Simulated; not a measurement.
# Exchange couplings of CdCr₂Se₄

CdCr₂Se₄ (space group Fd3̄m, No. 227), with a = 10.740 Å. The couplings belong to the ferromagnetic state, computed with PBEsol+U (a plane-wave cutoff of 420 eV and 6 × 6 × 6 k-points), with U = 3.5 eV on Cr d; the moments are 3.15 μB on Cr, counted near the atoms alone. They come from small turns of the moments, whose directions were held while everything else could respond. Energies follow E = −Σ J(ij) e(i)·e(j) over all i ≠ j (each pair enters twice) with unit vectors e; J > 0 favours parallel moments.

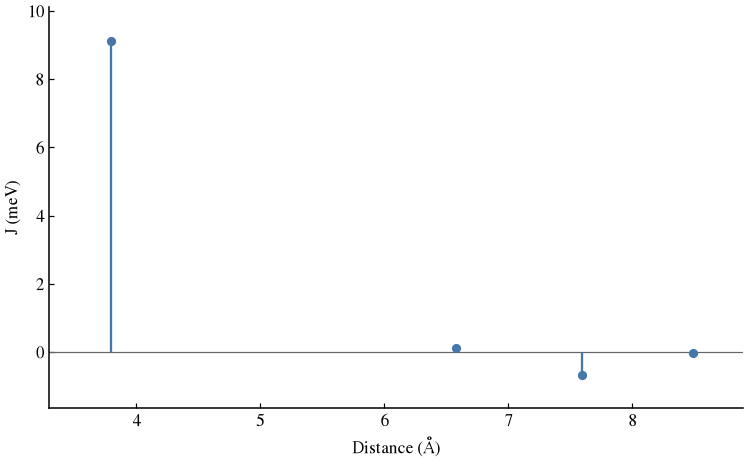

Pairs Cr–Cr at 3.80 Å (6 neighbours) have the strongest coupling: 9.13 meV, which favours parallel moments. The next strongest, −0.62 meV at 7.59 Å, favours antiparallel moments. No pair farther apart than 3.80 Å has more than a tenth of the largest coupling. Not all pairs are satisfied: 12 % of the summed |J| works against the order that the crystal takes in this run. As a check, the couplings were set against total energies of other collinear orders: the costlier of the two lies 72.5 meV a magnetic atom above this state in self-consistent runs, and 74.3 meV by the couplings. The measured Curie temperature is about 129 K (arXiv:0907.5087).

Measured cost of the runs behind these results (PBEsol+U, spin-polarised, Cr2CdSe4, 14 atoms, k-mesh 6×6×6, cutoff 420 eV), all on 4 threads of Arm Neoverse V2, shared host:

| run | runs | wall time |
| --- | --- | --- |
| SCF | 2 | 1.9 to 2.8 min each |
| SCF, exchange couplings and bands, from a saved state | 1 | 42 min |

Each time is that of one step. Some steps read the files of earlier runs, which need not all be listed here.
